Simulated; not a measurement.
**Single-point calculation of BSi₂H₆ (charge −1)**

BSi₂H₆, charge −1, computed with RKS PBE-D4/def2-TZVPPD.

The geometry comes from this level: PBE0-D4/def2-TZVPD.

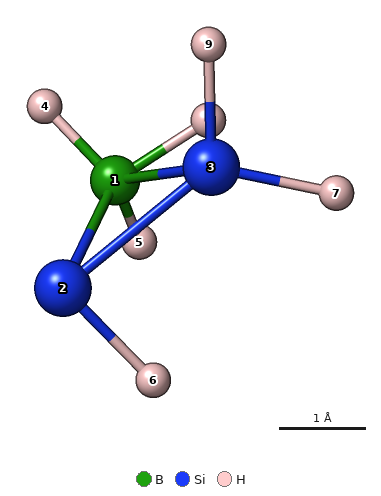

Figure 1. The structure as given in the input (ball-and-stick view, seen at a tilt; atoms are numbered from 1 in the order of the input).

## Input
```yaml
crystal:
  periodic: [false, false, false]
  atoms:
    - {symbol: B, position_ang: [-0.786328, -0.024750, -0.514367]}
    - {symbol: Si, position_ang: [1.024015, 1.056628, 0.107315]}
    - {symbol: Si, position_ang: [0.473218, -0.961002, 0.914662]}
    - {symbol: H, position_ang: [-0.659738, -0.404996, -1.655159]}
    - {symbol: H, position_ang: [-1.744047, 0.654039, -0.239450]}
    - {symbol: H, position_ang: [0.360651, 1.611024, 1.381732]}
    - {symbol: H, position_ang: [-0.201068, -1.293842, 2.215563]}
    - {symbol: H, position_ang: [-1.104846, -1.132241, 0.088814]}
    - {symbol: H, position_ang: [0.891793, -2.296170, 0.365439]}
basis:
  gaussian: {orbitals: "def2-TZVPPD.json"}
total_charge: -1
hamiltonian: {xc: pbe, dispersion: d4}
```

Hardware: 2 threads of AMD EPYC, 15 GiB of memory available, shared host.

Launch command:
```bash
dft run in.yaml --threads 2 --pin off --events-out ev --progress --plain --max-ram 4352MiB
```

## The program's output
```
Functional definition: PBE
  name "PBE"
  cite "Perdew, Burke & Ernzerhof, Phys. Rev. Lett. 77, 3865 (1996) doi:10.1103/PhysRevLett.77.3865"
  parent pbe
  parameter kappa = 0.804
  parameter beta = 0.06672455060314922
  exchange = pbe_x(kappa = kappa, mu = beta*pi^2/3)
  correlation = pbe_c(beta = beta)
1129 factors; their error is unknown
mean field evaluation 1: about -16516.6293 eV, gradient 3.3e1 eV
mean field evaluation 2: about -16508.2029 eV, gradient 5.5e1 eV
mean field evaluation 4: about -16520.2593 eV, gradient 4.3e0 eV
mean field evaluation 8: about -16520.3288 eV, gradient 1.5e-1 eV
mean field evaluation 16: about -16520.2995 eV, gradient 3.4e-4 eV
mean field -16520.29945265 eV, -607.1098070239 hartree, gradient 8.1e-5 eV, S^2 0.000000; 0 other end points of the search recorded, 0 dependent functions left out
reference -16520.29950914 eV, -607.1098090997 hartree; 20, 20 occupied and 215, 215 virtual orbitals, 1129 factors
Total energy: -16520.55436884 eV, -607.1191750208 hartree
```

## Summary

- outcome: converged
- total energy: −16520.5544 eV
- mean-field energy: −16520.2995 eV
- dispersion energy: −0.2549 eV
- SCF solution under orbital rotations: stable
- wall time: 1.3 s (CPU time 2.4 s)
- peak memory: 0.3 GiB
